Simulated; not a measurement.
Run report: La2ZnNiO6, single-point calculation

- system: La2ZnNiO6 (disordered cell, 10 atoms in the cell)
- method: DFT, PBE, plane waves, PAW, no spin polarisation

The structure derives from a Materials Project entry. Figures and captions count atoms from 1; the log counts them from 0 in places.

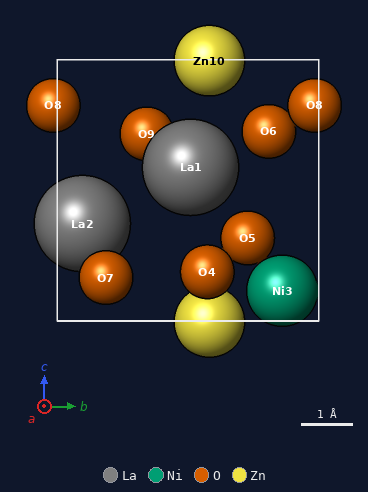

**Figure 1.** The structure (spheres-only view of the cell of the calculation, along the a axis; atoms are numbered from 1 in the order of the input). An atom can appear more than once, as a periodic image.

### The input
```yaml
crystal:
  lattice:
    - [5.1862429062, 0.0, 0.0]
    - [0.0, 5.1862429062, 0.0]
    - [0.0, 0.0, 5.1862429062]
  atoms:
    - { symbol: La, position: [0.7894073153, 0.5097447244, 0.5881399772] }
    - { symbol: La, position: [0.3091602422, 0.0957066651, 0.3730901952] }
    - { symbol: Ni, position: [0.7971618494, 0.8607557192, 0.1158041869] }
    - { symbol: O, position: [0.5644920934, 0.5739632054, 0.1883231531] }
    - { symbol: O, position: [0.0591517613, 0.7284054202, 0.3178916377] }
    - { symbol: O, position: [0.423794596, 0.809630806, 0.725722468] }
    - { symbol: O, position: [0.9348455448, 0.1862023942, 0.1663525711] }
    - { symbol: O, position: [0.6287758202, 0.9847343727, 0.8250211436] }
    - { symbol: O, position: [0.1934939031, 0.342916746, 0.7161650441] }
    - { symbol: Zn, position: [0.2385647535, 0.5819833063, -0.0035771914] }
basis:
  ecutwfc: 420
kpoints:
  mp_grid: { grid: [2, 2, 2], shift: [0.5, 0.5, 0.5] }
hamiltonian:
  xc: pbe
scf:
  occupations: { method: gaussian, width: 0.05 }
  lower_state_search: light
output:
  forces: true
  eigenvalues: true
  stress: true
```

Hardware: 8 threads of Intel Xeon @ 2.90GHz (Ice Lake), 32 GiB of memory available, shared host.

Command:
```bash
dft run input.yaml --threads 8 --pin off --max-ram 14336MiB --backend cpu --events-out ev --progress --plain --runs-dir out
```

### The program's output
```
Engine: dft, x86_64-unknown-linux-gnu
Pseudopotentials: kind: paw
Pseudopotential: La, paw, valence charge 11, recommended cutoff 420 eV (normal), La.paw
Pseudopotential: Ni, paw, valence charge 18, recommended cutoff 420 eV (normal), Ni.paw
Pseudopotential: O, paw, valence charge 6, recommended cutoff 420 eV (normal), O.paw
Pseudopotential: Zn, paw, valence charge 12, recommended cutoff 420 eV (normal), Zn.paw
Functional definition: PBE
  parameter kappa = 0.804
  parameter beta = 0.06672455060314922
  exchange = pbe_x(kappa = kappa, mu = beta*pi^2/3)
  correlation = pbe_c(beta = beta)
Crystal: 10 atoms, lattice volume = 139.495 Å³
Basis set: ecut = 420 eV, 2777 PW (Γ), exchange–correlation on 72×72×72 points (8 copies of the dense FFT grid, shifted against one another)
Bands: 54, of which v1, the nominal top of the filled ones, is band 44 counted from 1 (43 counted from 0)
Symmetry: 1 space group operations
Space group: P1 (ITA 1), of the structure as read, at distance tolerance 5.2e-5 Å
k-points: 4 of 8 (time reversal used)
Non-local potential: La, projectors of the file, l = 0: 3, l = 1: 2, l = 2: 2, l = 3: 3
Non-local potential: Ni, projectors of the file, l = 0: 3, l = 1: 2, l = 2: 3, l = 3: 1
Non-local potential: O, projectors of the file, l = 0: 2, l = 1: 2, l = 2: 1
Non-local potential: Zn, projectors of the file, l = 0: 2, l = 1: 2, l = 2: 3, l = 3: 1
PAW form: soft (Blöchl's): semilocal exchange-correlation on the pseudo side does not see the compensation charge
PAW one-centre angular grid: La, 590 points (default); XC on 64 Gauss nodes
PAW one-centre angular grid: Ni, 590 points (default); XC on 64 Gauss nodes
PAW one-centre angular grid: O, 110 points (default); XC on 64 Gauss nodes
PAW one-centre angular grid: Zn, 590 points (default); XC on 64 Gauss nodes
Initial density: superposition of atomic densities (neutral atoms: chi_scale 0, normalization atom), corrected by the library's trained network
Initial wavefunctions: pseudopotential atomic-orbital guess
Functional: x = pbe(κ = 0.804, μ = 0.2195149727645171), c = pbe(β = 0.06672455060314922)
SCF iter   1: F=—  HF=-25066.697946 eV  |F-HF|=—  |Δ(HF+E_count)|=         —  Δρ=8.53e-3  dr2=6.79e-2  ethr=1.77e-3  ⟨swp⟩=6.2  Hψ=875  notcnv=0  defer=2
preconditioner: auto → Resta (q_TF=auto, 2.527 Å⁻¹)  ε∞=7.6  [insulator: Δε(μ)=1.271 eV  Ē_g=10.673 eV  σ=0.050 eV  W_gap=1.00  n_scr=32 (ndim 8)  ℏωp=27.4 eV  f_vac=0.036  D(μ)=0.00/eV (n_scr^D=0)  ε∞_Penn≈7.6]
SCF iter   2: F=—  HF=-25066.697048 eV  |F-HF|=—  |Δ(HF+E_count)|=   8.97e-4  Δρ=8.34e-3  dr2=5.80e-2  ethr=7.72e-5  ⟨swp⟩=3.0  Hψ=469  notcnv=0  defer=16
SCF iter   3: F=—  HF=-25066.692975 eV  |F-HF|=—  |Δ(HF+E_count)|=   4.07e-3  Δρ=5.08e-3  dr2=2.69e-2  ethr=6.60e-5  ⟨swp⟩=2.5  Hψ=397  notcnv=0  defer=12
automatic band count: iteration 3 solves 53 bands in place of 54: the levels show a gap, and the empty bands left out lie too high to hold charge; the band table lists the bands solved (type scf.n_extra_bands for more)
SCF iter   4: F=—  HF=-25066.690714 eV  |F-HF|=—  |Δ(HF+E_count)|=   2.26e-3  Δρ=1.93e-3  dr2=5.23e-3  ethr=3.06e-5  ⟨swp⟩=2.0  Hψ=224  notcnv=0  defer=12
SCF iter   5: F=—  HF=-25066.690180 eV  |F-HF|=—  |Δ(HF+E_count)|=   5.34e-4  Δρ=5.09e-4  dr2=6.46e-4  ethr=5.95e-6  ⟨swp⟩=2.5  Hψ=320  notcnv=0  defer=12
SCF iter   6: F=—  HF=-25066.690166 eV  |F-HF|=—  |Δ(HF+E_count)|=   1.43e-5  Δρ=3.05e-4  dr2=1.57e-4  ethr=7.34e-7  ⟨swp⟩=2.0  Hψ=359  notcnv=0  defer=6
automatic band count: iteration 6 solves 51 bands in place of 53: the levels show a gap, and the empty bands left out lie too high to hold charge; the band table lists the bands solved (type scf.n_extra_bands for more)
SCF iter   7: F=—  HF=-25066.690157 eV  |F-HF|=—  |Δ(HF+E_count)|=   8.53e-6  Δρ=1.03e-4  dr2=1.79e-5  ethr=1.78e-7  ⟨swp⟩=2.0  Hψ=354  notcnv=0  defer=6
SCF iter   8: F=—  HF=-25066.690156 eV  |F-HF|=—  |Δ(HF+E_count)|=   9.74e-7  Δρ=6.23e-5  dr2=4.44e-6  ethr=2.04e-8  ⟨swp⟩=2.0  Hψ=342  notcnv=0  defer=6
SCF iter   9: F=—  HF=-25066.690157 eV  |F-HF|=—  |Δ(HF+E_count)|=   1.45e-6  Δρ=2.64e-5  dr2=8.23e-7  ethr=5.05e-9  ⟨swp⟩=2.0  Hψ=298  notcnv=0  defer=6
SCF iter  10: F=—  HF=-25066.690158 eV  |F-HF|=—  |Δ(HF+E_count)|=   3.24e-7  Δρ=9.63e-6  dr2=1.24e-7  ethr=9.35e-10  ⟨swp⟩=2.0  Hψ=352  notcnv=0  defer=6
SCF iter  11: F=-25066.690158 eV  HF=-25066.690158 eV  |F-HF|=3.80e-8  |Δ(HF+E_count)|=   5.81e-8  Δρ=6.92e-6  dr2=5.90e-8  ethr=1.14e-10  ⟨swp⟩=12.5  Hψ=1044  notcnv=0
SCF 1 converged in 11 iterations: F = -25066.690158 eV  dr2 = 5.90e-8
  greatest PAW one-centre occupation: 1.001 electrons in one spin orbital (limit 2), on the Ni atom at site 2 (counted from 0), in its partial waves of l = 1
```

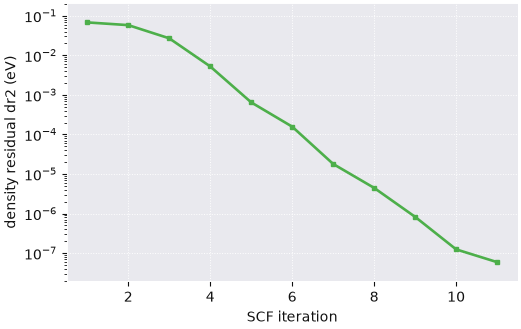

**Figure 2.** Convergence of the self-consistent field: density residual dr2 against the SCF iteration. The residual falls at every step.

```
SCF converged after 11 iterations
Free energy (F): -25066.690158 eV
Harris-Foulkes:  -25066.690158 eV  (|F-HF|=3.80e-8)
Internal energy: -25066.690158 eV  (E = F + TS)
E sigma→0 (E₀):  -25066.690158 eV
Fermi energy:    10.426184 eV
--- Per-component energies (eV) ---
  E_band       = -431.637552
  E_kinetic    = 1843.965940
  E_local      = -9965.626283  (includes V_loc(G=0)·N_el)
  E_nonlocal   = 1735.915997
  E_hartree    = 4119.711559
  E_xc         = -942.586791
  E_vxc        = -1020.304343  (∫ρ·V_xc dr)
  E_paw        = -15240.115902  (= ΣΔE_a)
  E_vpaw       = -1265.028004  (= ΣTr[D̂ρ^β])
  E_aug_tail   = 0.014342  (compensation charges beyond the density's cutoff)
  E_ewald      = -6617.969020
  E_smearing   = -0.000000  (= −TS)
  E_closure    = -0.000000  (closes the sum)
  Σ components = -25066.690158   (vs F -25066.690158, Δ=0.00e0)
--- Forces (eV/Å), atoms counted from 1 ---
  atom   1  La    -0.62336650    -0.40158908     0.40202115
  atom   2  La     0.26064052     0.12983103    -0.45572040
  atom   3  Ni    -0.02472257     0.01938950    -0.16673958
  atom   4  O      0.20344004     0.22564327     0.15839612
  atom   5  O     -0.24871028    -0.18689241    -0.11691514
  atom   6  O      0.12397468     0.07890324     0.06925417
  atom   7  O      0.23254483    -0.06587254     0.88502614
  atom   8  O      0.01446637     0.04540706    -0.25750464
  atom   9  O     -0.14230391     0.38491982    -0.59480561
  atom  10  Zn     0.20388067    -0.22982443     0.07689717
  max |Σ_I F_I| component: 1.56e-4 eV/Å
--- Stress (GPa, compression-positive) ---
        3.951392      -0.288955       3.173151
       -0.288958       3.940789      -1.855536
        3.173150      -1.855541      -1.843067
  P = ⅓ Tr σ = 2.0164 GPa (20.164 kbar)
--- Band table (eV) ---
  k-point 0: bands = ["-93.2008", "-54.0116", "-53.8987", "-52.8857", "-21.7517", "-21.4324", "-12.1780", "-9.4006", "-8.4199", "-7.7709", "-7.6290", "-6.4023", "-5.7203", "-5.3312", "-4.9709", "-4.4672", "-4.2841", "-4.0290", "2.4432", "3.3315", "3.3815", "3.4618", "3.5764", "3.7858", "4.1031", "4.3726", "4.9976", "5.1704", "5.6084", "5.9055", "6.3226", "6.5949", "6.8676", "7.1680", "7.3936", "7.6983", "7.7850", "7.9512", "8.0937", "8.3709", "8.9976", "9.2691", "9.5894", "9.7641", "11.0311", "12.2905", "12.7403", "12.9406", "13.0171", "13.0901", "13.1883"]
  k-point 1: bands = ["-93.2008", "-54.0116", "-53.8987", "-52.8857", "-21.7519", "-21.4322", "-12.1759", "-9.3874", "-8.4125", "-7.7856", "-7.6855", "-6.3426", "-5.6777", "-5.3390", "-4.9905", "-4.5396", "-4.3034", "-3.9852", "2.4861", "3.3075", "3.4151", "3.5976", "3.6406", "3.8550", "4.0552", "4.4661", "4.9973", "5.1330", "5.6248", "5.7597", "6.0478", "6.6650", "6.8259", "7.0918", "7.2016", "7.5904", "7.8858", "7.9818", "8.1349", "8.3893", "9.1062", "9.2816", "9.5517", "9.8208", "11.1329", "12.2983", "12.6728", "12.8991", "13.0106", "13.0952", "13.1585"]
  k-point 2: bands = ["-93.2008", "-54.0116", "-53.8987", "-52.8857", "-21.7531", "-21.4308", "-12.1774", "-9.4197", "-8.3610", "-7.9267", "-7.5610", "-6.3619", "-5.4783", "-5.2953", "-5.1243", "-4.5350", "-4.3461", "-4.0583", "2.4983", "3.3695", "3.4183", "3.4872", "3.5981", "3.8334", "3.9941", "4.4927", "4.6962", "5.4674", "5.6665", "5.8005", "6.1552", "6.7036", "6.8444", "7.1257", "7.3346", "7.5397", "7.8570", "7.9268", "8.1823", "8.2932", "9.0148", "9.3312", "9.6116", "9.8213", "11.0315", "12.2620", "12.8321", "12.9257", "13.0193", "13.0840", "13.1354"]
  k-point 3: bands = ["-93.2008", "-54.0116", "-53.8987", "-52.8857", "-21.7531", "-21.4309", "-12.1713", "-9.4335", "-8.2768", "-8.0154", "-7.6032", "-6.3249", "-5.4770", "-5.2788", "-5.1060", "-4.4962", "-4.3653", "-4.0842", "2.5145", "3.2785", "3.3658", "3.5618", "3.5884", "3.7965", "4.1460", "4.3810", "4.8119", "5.2438", "5.7174", "5.8831", "6.2279", "6.6935", "6.7643", "7.0363", "7.2849", "7.7328", "7.8196", "7.9761", "8.0998", "8.4046", "8.9569", "9.3269", "9.5626", "9.7990", "11.0656", "12.2352", "12.8332", "12.9469", "13.0507", "13.1151", "13.1302"]
```

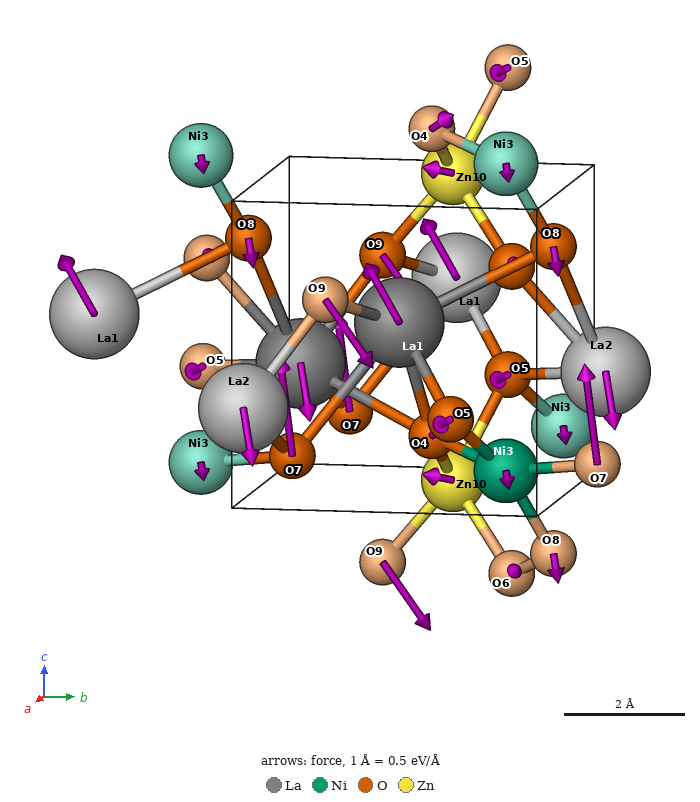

**Figure 3.** Forces on the atoms as pink arrows (ball-and-stick view of the cell of the calculation, seen slightly off an axis; neighbours outside the cell are drawn fainter; atoms are numbered from 1 in the order of the input). The largest act on O7 (0.92 eV/Å); La1 (0.84 eV/Å); O9 (0.72 eV/Å); La2 (0.54 eV/Å), among others. The geometry is not a stationary point of this energy.

### Summary

- outcome: converged
- electrons treated: 88
- free energy: −25066.6902 eV
- Fermi energy: 10.426 eV
- gap on the k-point mesh: 1.21 eV
- pressure: 2.02 GPa
- largest force (length of the vector): 0.917 eV/Å
- wall time: 0.84 s (CPU time 4.9 s)
- peak memory: 0.55 GiB

### Remarks

Settings chosen away from the usual ones: scf.lower_state_search set to light; kpoints.mp_grid.shift set to [0.5, 0.5, 0.5].
